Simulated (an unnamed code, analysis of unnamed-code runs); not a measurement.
# V_C (+2) in a 54-atom cell of SiC (F-43m)

How does the lattice of SiC (F-43m) respond to V_C at charge +2, and which states lie at the filling edge? The model is a cell of 54 host atoms with 1 C taken out.

Method: plane-wave PAW DFT, PBE; relaxation and single points of a defect supercell at fixed charge in a uniform background, in the unnamed code.

### Step 1. The structure

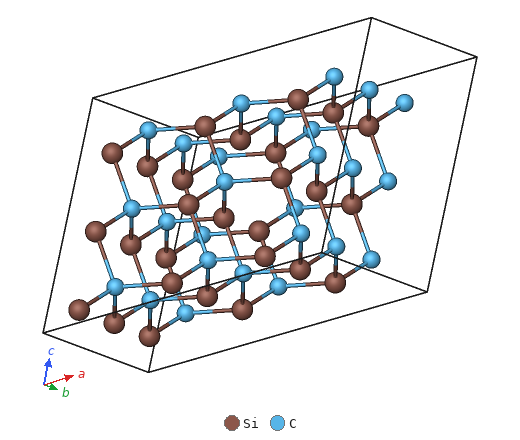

The starting structure, seen slightly off an axis (silicon brown, carbon blue).

The cell holds 53 atoms: 27 Si and 26 C. Its edges and angles: a = 9.290 Å, b = 9.290 Å, c = 9.290 Å, α = 60.0°, β = 60.0°, γ = 60.0°. It derives from SiC (space group F-43m). Nearest the centre at fractional (0.417, 0.417, 0.417): Si32 at 1.90 Å, Si28 at 1.90 Å, Si27 at 1.90 Å, Si44 at 1.90 Å, C24 at 3.10 Å, C16 at 3.10 Å, C10 at 3.10 Å, C12 at 3.10 Å. The cell carries charge +2.

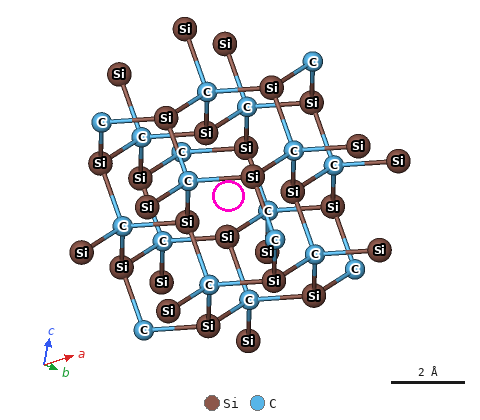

The atoms within 5 Å of the centre. A ring marks the centre wherever it is empty.

The host's dielectric constants go in as inputs: 7.06 for the electrons alone, 10.43 with the ions, computed on the host (DFPT, PBEsol, on the r2SCAN cell), and a cell off the functional's own equilibrium shifts the ionic part.

The cell's shortest repeat is 9.3 Å.

### Step 2. Relaxing the atoms, PBE

Each atom starts 0.05 Å or so off its site in a random direction: a symmetric start keeps its symmetry, and would miss off-centre moves and Jahn–Teller distortions. Forces are taken at the zone centre alone. The cell holds 2 electrons fewer than the neutral one, with a uniform background that keeps it neutral on the whole.

Input file qp2.relax_smeared/input.yaml:

```yaml
crystal:
  lattice:
    - [0.0, 6.56908479, 6.56908479]
    - [6.56908479, 0.0, 6.56908479]
    - [6.56908479, 6.56908479, 0.0]
  atoms:
    - { symbol: Si, position: [0.0, 0.0, 0.0] }
    - { symbol: C, position: [0.08333333, 0.08333333, 0.08333333] }
    - { symbol: Si, position: [0.0, 0.0, 0.33333333] }
    - { symbol: C, position: [0.08333333, 0.08333333, 0.41666667] }
    - { symbol: Si, position: [0.0, 0.0, 0.66666667] }
    - { symbol: C, position: [0.08333333, 0.08333333, 0.75] }
    - { symbol: Si, position: [0.0, 0.33333333, 0.0] }
    - { symbol: C, position: [0.08333333, 0.41666667, 0.08333333] }
    - { symbol: Si, position: [0.0, 0.33333333, 0.33333333] }
    - { symbol: C, position: [0.08333333, 0.41666667, 0.41666667] }
    - { symbol: Si, position: [0.0, 0.33333333, 0.66666667] }
    - { symbol: C, position: [0.08333333, 0.41666667, 0.75] }
    - { symbol: Si, position: [0.0, 0.66666667, 0.0] }
    - { symbol: C, position: [0.08333333, 0.75, 0.08333333] }
    - { symbol: Si, position: [0.0, 0.66666667, 0.33333333] }
    - { symbol: C, position: [0.08333333, 0.75, 0.41666667] }
    - { symbol: Si, position: [0.0, 0.66666667, 0.66666667] }
    - { symbol: C, position: [0.08333333, 0.75, 0.75] }
    - { symbol: Si, position: [0.33333333, 0.0, 0.0] }
    - { symbol: C, position: [0.41666667, 0.08333333, 0.08333333] }
    - { symbol: Si, position: [0.33333333, 0.0, 0.33333333] }
    - { symbol: C, position: [0.41666667, 0.08333333, 0.41666667] }
    - { symbol: Si, position: [0.33333333, 0.0, 0.66666667] }
    - { symbol: C, position: [0.41666667, 0.08333333, 0.75] }
    - { symbol: Si, position: [0.33333333, 0.33333333, 0.0] }
    - { symbol: C, position: [0.41666667, 0.41666667, 0.08333333] }
    - { symbol: Si, position: [0.33333333, 0.33333333, 0.33333333] }
    - { symbol: Si, position: [0.33333333, 0.33333333, 0.66666667] }
    - { symbol: C, position: [0.41666667, 0.41666667, 0.75] }
    - { symbol: Si, position: [0.33333333, 0.66666667, 0.0] }
    - { symbol: C, position: [0.41666667, 0.75, 0.08333333] }
    - { symbol: Si, position: [0.33333333, 0.66666667, 0.33333333] }
    - { symbol: C, position: [0.41666667, 0.75, 0.41666667] }
    - { symbol: Si, position: [0.33333333, 0.66666667, 0.66666667] }
    - { symbol: C, position: [0.41666667, 0.75, 0.75] }
    - { symbol: Si, position: [0.66666667, 0.0, 0.0] }
    - { symbol: C, position: [0.75, 0.08333333, 0.08333333] }
    - { symbol: Si, position: [0.66666667, 0.0, 0.33333333] }
    - { symbol: C, position: [0.75, 0.08333333, 0.41666667] }
    - { symbol: Si, position: [0.66666667, 0.0, 0.66666667] }
    - { symbol: C, position: [0.75, 0.08333333, 0.75] }
    - { symbol: Si, position: [0.66666667, 0.33333333, 0.0] }
    - { symbol: C, position: [0.75, 0.41666667, 0.08333333] }
    - { symbol: Si, position: [0.66666667, 0.33333333, 0.33333333] }
    - { symbol: C, position: [0.75, 0.41666667, 0.41666667] }
    - { symbol: Si, position: [0.66666667, 0.33333333, 0.66666667] }
    - { symbol: C, position: [0.75, 0.41666667, 0.75] }
    - { symbol: Si, position: [0.66666667, 0.66666667, 0.0] }
    - { symbol: C, position: [0.75, 0.75, 0.08333333] }
    - { symbol: Si, position: [0.66666667, 0.66666667, 0.33333333] }
    - { symbol: C, position: [0.75, 0.75, 0.41666667] }
    - { symbol: Si, position: [0.66666667, 0.66666667, 0.66666667] }
    - { symbol: C, position: [0.75, 0.75, 0.75] }
  host:
    repeats: [3, 3, 3]
    atoms:
      - { symbol: Si, position: [0.0, 0.0, 0.0] }
      - { symbol: C, position: [0.25, 0.25, 0.25] }
total_charge: 2
basis:
  ecutwfc: 420
  xc_grid: 2
hamiltonian:
  xc: pbe
  pseudopotentials: { kind: paw, paw: { folder: soft_1 } }
kpoints:
  mp_grid: { grid: [1, 1, 1] }
scf:
  occupations: { method: fermi_dirac, width: 0.01 }
  max_iter: 100
output:
  forces: true
  charged_corrections:
    epsilon: 7.06
    static_epsilon: 10.43
    defect_position: [0.416667, 0.416667, 0.416667]
relax:
  f_tol: 0.01
  max_steps: 80
  random_displacement: { amplitude: 0.05, seed: 213 }
checkpoint:
  write: "../qp2.relax_smeared.run"
  compress: false
  write_wavefunctions: true
  write_every: 100000
```

Started as:

```
dft run input.yaml --threads 4 --pin off --max-ram 7536MiB --backend cpu --events-out ev --progress --plain --runs-dir out
```

Numbers of over 12 decimals in the logs are rounded to 6 here.

What it wrote:

```text
[... repeated set-up lines and file paths are left out, and long positions are rounded to six places ...]
Engine: dft, aarch64-unknown-linux-gnu
Pseudopotentials: kind: paw
Pseudopotential: Si, paw, valence charge 4, recommended cutoff 420 eV (normal), soft_1/Si.paw
Pseudopotential: C, paw, valence charge 4, recommended cutoff 420 eV (normal), soft_1/C.paw
Functional definition: PBE
  parameter kappa = 0.804
  parameter beta = 0.066725
  exchange = pbe_x(kappa = kappa, mu = beta*pi^2/3)
  correlation = pbe_c(beta = beta)
Crystal: 53 atoms, lattice volume = 566.950 Å³
Basis set: ecut = 420 eV, 11017 PW (Γ), exchange–correlation on 128×128×128 points (8 copies of the dense FFT grid, shifted against one another)
Bands: 158, of which v1, the nominal top of the filled ones, is band 105 counted from 1 (104 counted from 0)
Symmetry: 1 space group operations
k-points: 1
Non-local potential: Si, projectors of the file, l = 0: 2, l = 1: 2, l = 2: 1
Non-local potential: C, projectors of the file, l = 0: 2, l = 1: 2, l = 2: 1
PAW form: soft (Blöchl's): semilocal exchange-correlation on the pseudo side does not see the compensation charge
PAW one-centre angular grid: Si, 110 points (default); XC on 64 Gauss nodes
PAW one-centre angular grid: C, 110 points (default); XC on 64 Gauss nodes
Initial density: superposition of atomic densities (chi_scale 0.1, normalization cell, long waves kept (reshape's long-wave potential 0.09 eV rms))
Initial wavefunctions: pseudopotential atomic-orbital guess
Functional: x = pbe(κ = 0.804, μ = 0.219515), c = pbe(β = 0.066725)
SCF iter   1: F=—  HF=-23754.194755 eV  |F-HF|=—  |Δ(HF+E_count)|=         —  Δρ=1.45e-1  dr2=1.58e2  ethr=3.10e-3  ⟨swp⟩=6.0  Hψ=728  notcnv=0  defer=19
preconditioner: auto → Resta (q_TF=auto, 2.312 Å⁻¹)  ε∞=4.4  [insulator: Δε(μ)=4.181 eV  Ē_g=12.261 eV  σ=0.010 eV  W_gap=1.00  n_scr=112 (ndim 8)  ℏωp=22.6 eV  f_vac=0.000  D(μ)=0.00/eV (n_scr^D=0)  ε∞_Penn≈4.4]
SCF iter   2: F=—  HF=-23708.780984 eV  |F-HF|=—  |Δ(HF+E_count)|=    4.54e1  Δρ=4.87e-2  dr2=1.29e1  ethr=3.10e-3  ⟨swp⟩=4.0  Hψ=349  notcnv=0  defer=44
SCF iter   3: F=—  HF=-23706.089800 eV  |F-HF|=—  |Δ(HF+E_count)|=    2.69e0  Δρ=2.01e-2  dr2=1.53e0  ethr=3.10e-3  ⟨swp⟩=3.0  Hψ=255  notcnv=0  defer=44
SCF iter   4: F=—  HF=-23706.036487 eV  |F-HF|=—  |Δ(HF+E_count)|=   5.33e-2  Δρ=2.23e-3  dr2=3.86e-2  ethr=7.30e-4  ⟨swp⟩=3.0  Hψ=220  notcnv=0  defer=44
SCF iter   5: F=—  HF=-23706.046133 eV  |F-HF|=—  |Δ(HF+E_count)|=   9.65e-3  Δρ=7.92e-4  dr2=3.49e-3  ethr=1.84e-5  ⟨swp⟩=3.0  Hψ=237  notcnv=0  defer=44
SCF iter   6: F=—  HF=-23706.048618 eV  |F-HF|=—  |Δ(HF+E_count)|=   2.48e-3  Δρ=2.32e-4  dr2=4.66e-4  ethr=1.66e-6  ⟨swp⟩=2.0  Hψ=228  notcnv=0  defer=44
SCF iter   7: F=—  HF=-23706.049032 eV  |F-HF|=—  |Δ(HF+E_count)|=   4.14e-4  Δρ=7.58e-5  dr2=3.54e-5  ethr=2.22e-7  ⟨swp⟩=2.0  Hψ=246  notcnv=0  defer=44
SCF iter   8: F=-23706.049033 eV  HF=-23706.049033 eV  |F-HF|=1.61e-7  |Δ(HF+E_count)|=   7.15e-7  Δρ=1.27e-5  dr2=8.55e-7  ethr=1.19e-9  ⟨swp⟩=4.0  Hψ=583  notcnv=0
SCF 1 converged in 8 iterations: F = -23706.049033 eV  dr2 = 8.55e-7
  greatest PAW one-centre occupation: 0.642 electrons in one spin orbital (limit 2), on the C atom at site 15 (counted from 0), in its partial waves of l = 0
relax step   1: F+E_penalty+E_count = -23706.04903295 eV  Δ(F+E_penalty+E_count) = +0.000e0 eV  max|allowed force component| = 2.434e0 eV/Å  Δτ_max = 0.0000 Å  (8 SCF iters, dr2 threshold 2.50e-6 eV, accepted)
[... the SCF cycles and remarks between the steps are left out from here to the last step ...]
relax step   2: F+E_penalty+E_count = -23708.11766965 eV  Δ(F+E_penalty+E_count) = -2.069e0 eV  max|allowed force component| = 1.347e0 eV/Å  Δτ_max = 0.1952 Å  (5 SCF iters, dr2 threshold 1.00e-4 eV, accepted)
relax step   3: F+E_penalty+E_count = -23708.74965870 eV  Δ(F+E_penalty+E_count) = -6.320e-1 eV  max|allowed force component| = 8.775e-2 eV/Å  Δτ_max = 0.0683 Å  (5 SCF iters, dr2 threshold 1.00e-4 eV, accepted)
relax step   4: F+E_penalty+E_count = -23708.75151190 eV  Δ(F+E_penalty+E_count) = -1.853e-3 eV  max|allowed force component| = 9.992e-3 eV/Å  Δτ_max = 0.0066 Å  (5 SCF iters, dr2 threshold 4.81e-7 eV, accepted)
relax step   5: F+E_penalty+E_count = -23708.75151191 eV  Δ(F+E_penalty+E_count) = -9.411e-9 eV  max|allowed force component| = 1.001e-2 eV/Å  Δτ_max = 0.0000 Å  (2 SCF iters, accepted)
SCF iter   1: F=—  HF=-23708.751103 eV  |F-HF|=—  |Δ(HF+E_count)|=         —  Δρ=5.17e-5  dr2=1.83e-5  ethr=1.17e-7  ⟨swp⟩=4.0  Hψ=371  notcnv=0  defer=44
SCF iter   2: F=—  HF=-23708.751540 eV  |F-HF|=—  |Δ(HF+E_count)|=   4.37e-4  Δρ=2.48e-5  dr2=3.63e-6  ethr=8.72e-9  ⟨swp⟩=2.0  Hψ=207  notcnv=0  defer=44
SCF iter   3: F=—  HF=-23708.751539 eV  |F-HF|=—  |Δ(HF+E_count)|=   8.52e-7  Δρ=5.34e-6  dr2=1.41e-7  ethr=1.73e-9  ⟨swp⟩=2.0  Hψ=193  notcnv=0  defer=44
SCF iter   4: F=-23708.751539 eV  HF=-23708.751539 eV  |F-HF|=1.67e-9  |Δ(HF+E_count)|=   4.29e-9  Δρ=1.51e-6  dr2=1.36e-8  ethr=4.76e-11  ⟨swp⟩=5.0  Hψ=471  notcnv=0
SCF 6 converged in 4 iterations: F = -23708.751539 eV  dr2 = 1.36e-8
relax step   6: F+E_penalty+E_count = -23708.75153922 eV  Δ(F+E_penalty+E_count) = -2.731e-5 eV  max|allowed force component| = 5.178e-4 eV/Å  Δτ_max = 0.0016 Å  (4 SCF iters, accepted)
NSCF: frozen V_eff on 1 k-points
the band table was solved once a step of the walk had ended and its energy, with any forces and stress, was formed, with the checks that follow a solve (880 applications of the Hamiltonian). They found nothing against the state; [...]
SCF converged after 4 iterations
Free energy (F): -23708.751539 eV
Harris-Foulkes:  -23708.751539 eV  (|F-HF|=1.67e-9)
Internal energy: -23708.751539 eV  (E = F + TS)
E sigma→0 (E₀):  -23708.751539 eV
Fermi energy:    10.408803 eV
--- Per-component energies (eV) ---
  E_band       = 717.696506
  E_kinetic    = 3492.512357
  E_local      = -2768.510009  (includes V_loc(G=0)·N_el)
  E_nonlocal   = 1174.293690
  E_hartree    = 951.218901
  E_xc         = -2774.142263
  E_vxc        = -2835.734031  (∫ρ·V_xc dr)
  E_paw        = -16415.133941  (= ΣΔE_a)
  E_vpaw       = -247.303742  (= ΣTr[D̂ρ^β])
  E_aug_tail   = 0.001378  (compensation charges beyond the density's cutoff)
  E_ewald      = -7368.991652
  E_smearing   = -0.000000  (= −TS)
  E_closure    = 0.000000  (closes the sum)
  E_deformation_potential = 35.163208  (in the stress; not in F)
  Σ components = -23708.751539   (vs F -23708.751539, Δ=0.00e0)
--- Forces (eV/Å), atoms counted from 1 ---
  atom   1  Si    -0.00000091    -0.00002175    -0.00004488
  atom   2  C     -0.00006040    -0.00010513    -0.00005607
  [... 7 atoms left out ...]
  atom  10  C      0.00016040     0.00009578     0.00017708
  [... 1 atom left out ...]
  atom  12  C     -0.00031338     0.00007831     0.00025509
  [... 3 atoms left out ...]
  atom  16  C     -0.00020723     0.00018638    -0.00018081
  [... 7 atoms left out ...]
  atom  24  C     -0.00001363    -0.00033697     0.00031505
  [... 2 atoms left out ...]
  atom  27  Si    -0.00032778    -0.00033693    -0.00051727
  atom  28  Si     0.00028527     0.00031898    -0.00039856
  atom  29  C     -0.00019954    -0.00027617    -0.00002645
  [... 1 atom left out ...]
  atom  31  C      0.00003177     0.00032456    -0.00029499
  atom  32  Si     0.00033116    -0.00043879     0.00036822
  [... 11 atoms left out ...]
  atom  44  Si    -0.00006507     0.00008246     0.00026434
  [... 9 atoms left out ...]
  max |Σ_I F_I| component: 3.07e-5 eV/Å
--- Charged-cell corrections in eV (Makov–Payne, q = +2.000 e, ε = 10.430) ---
  F (periodic)     = -23708.751539  (uncorrected; the corrections below are reported, never added to it)
  E_corr1          = +0.963582  (monopole, q²α_M/2εL)
  F Makov-Payne    = -23707.787957  (F + E_corr1; no measured alignment; for a localised charge, not one spread in a band: unchecked)
  no potential alignment in this run, which stands beside a crystal: run the host's input off dft write-host-input, and read the two finished runs by dft place-levels (neither reads a slab, a wire or a sheet, whose cell leaves a vacuum)
--- Band table (eV) ---
  k-point 0: bands = ["-6.0106", "-4.1072", "-4.1072", "-4.1072", [... 150 left out ...] "16.9024", "16.9024", "16.9024", "16.9547"]
--- Relaxed structure (6 steps of the walk, 6 accepted, 0 SCFs on fresh bases) ---
  F+E_penalty+E_count = -23708.75153922 eV   max|allowed force component| = 5.178e-4 eV/Å
  atoms:
    - { symbol: Si, position: [-0.000210, -0.000972, -0.000248] }
    - { symbol: C, position: [0.083330, 0.082568, 0.083293] }
    [... 7 atoms left out ...]
    - { symbol: C, position: [0.082863, 0.416862, 0.417587] }
    [... 1 atom left out ...]
    - { symbol: C, position: [0.082860, 0.416863, 0.748811] }
    [... 3 atoms left out ...]
    - { symbol: C, position: [0.082863, 0.748086, 0.417586] }
    [... 7 atoms left out ...]
    - { symbol: C, position: [0.417624, 0.082099, 0.748812] }
    [... 2 atoms left out ...]
    - { symbol: Si, position: [0.327064, 0.326302, 0.327024] }
    - { symbol: Si, position: [0.327061, 0.326300, 0.685736] }
    - { symbol: C, position: [0.417624, 0.416862, 0.748811] }
    [... 1 atom left out ...]
    - { symbol: C, position: [0.417624, 0.748086, 0.082823] }
    - { symbol: Si, position: [0.327063, 0.685009, 0.327025] }
    [... 11 atoms left out ...]
    - { symbol: Si, position: [0.685777, 0.326297, 0.327024] }
    [... 9 atoms left out ...]
```

It took 9.9 s on 4 threads of Arm Neoverse V2, shared host; peak memory 0.63 GiB; 36 s of CPU time.

The steps of the relaxation:

| step | energy less that of the first step (eV) | largest force component (eV/Å) |
| --- | --- | --- |
| 1 | 0.0000 | 2.4344 |
| 2 | -2.0686 | 1.3471 |
| 3 | -2.7006 | 0.0878 |
| 4 | -2.7025 | 0.0100 |
| 5 | -2.7025 | 0.0100 |
| 6 | -2.7025 | 0.0005 |

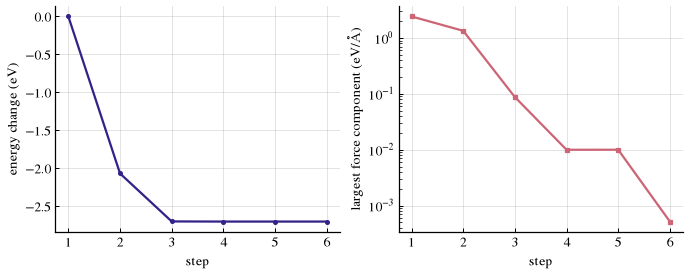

Energy and largest force along the relaxation.

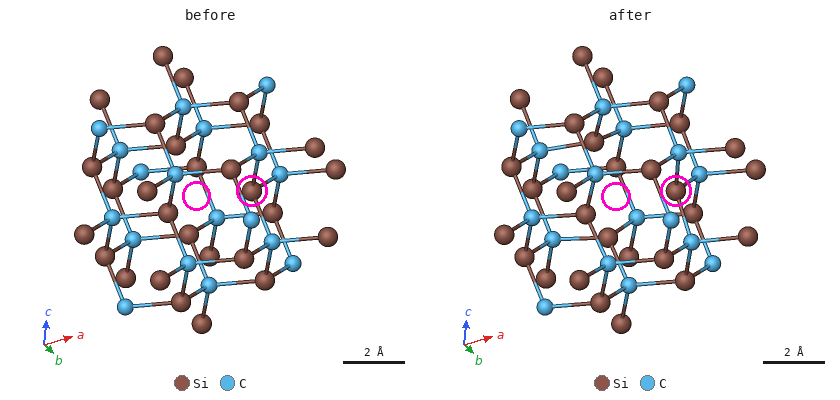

Before and after: the atoms that start within 5 Å of the centre. Si44, which moves most, is ringed if it is among them. A ring with no atom in it marks the empty centre.

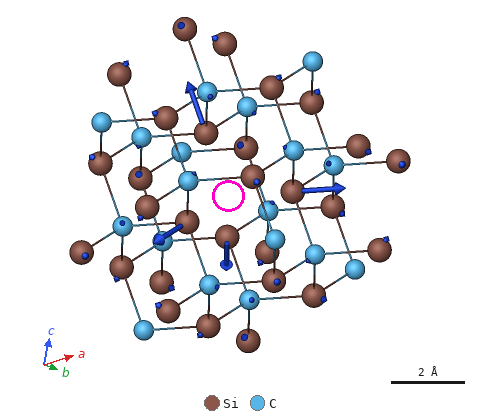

Displacements in the relaxation from the typed sites near the centre, exaggerated, the mean shift taken out; the longest in the cell stands for 0.14 Å. A ring marks the centre wherever it is empty.

The atoms that moved most (Å, from the sites as typed, ahead of the random displacement, the mean shift of all atoms taken out):

| atom | dx | dy | dz | length |
| --- | --- | --- | --- | --- |
| Si44 | -0.083 | 0.083 | 0.083 | 0.144 |
| Si28 | 0.083 | 0.083 | -0.083 | 0.144 |
| Si32 | 0.083 | -0.083 | 0.083 | 0.144 |
| Si27 | -0.083 | -0.083 | -0.083 | 0.144 |
| Si25 | 0.000 | 0.000 | -0.021 | 0.021 |
| Si9 | -0.021 | 0.000 | 0.000 | 0.021 |
| Si21 | 0.000 | -0.021 | 0.000 | 0.021 |
| Si7 | 0.000 | 0.021 | 0.000 | 0.021 |

The largest force component ends at 0.0005 eV/Å, within the tolerance of 0.01 eV/Å. The energy fell by 2.70 eV, counted from the randomly displaced start.

Neighbours of the ideal centre at the end:

| atom | distance (Å) |
| --- | --- |
| Si32 | 2.035 |
| Si28 | 2.041 |
| Si44 | 2.041 |
| Si27 | 2.045 |
| C33 | 3.088 |
| C16 | 3.090 |
| C31 | 3.090 |
| C29 | 3.091 |
| C45 | 3.091 |
| C12 | 3.093 |
| C43 | 3.094 |
| C10 | 3.096 |
| C26 | 3.096 |
| C24 | 3.097 |
| C39 | 3.097 |
| C22 | 3.099 |

(Continued in part 2 of 2.)

[Logs are printed without paths, hosts, clocks, repeated set-up lines and the standing remarks that a program may print on its own settings, such as how far it seeks lower states.]

[Hosts, paths, dates, database ids (printed as entryN), source tags and the programs' standing remarks are cut or masked in the printed files.]

[A defect's name tells the site on which it was built; relaxed atoms can leave that site.]

[For some hosts the program warned that the k-mesh of the response run may be too coarse for force constants and the static dielectric constant; such warnings are not shown here.]
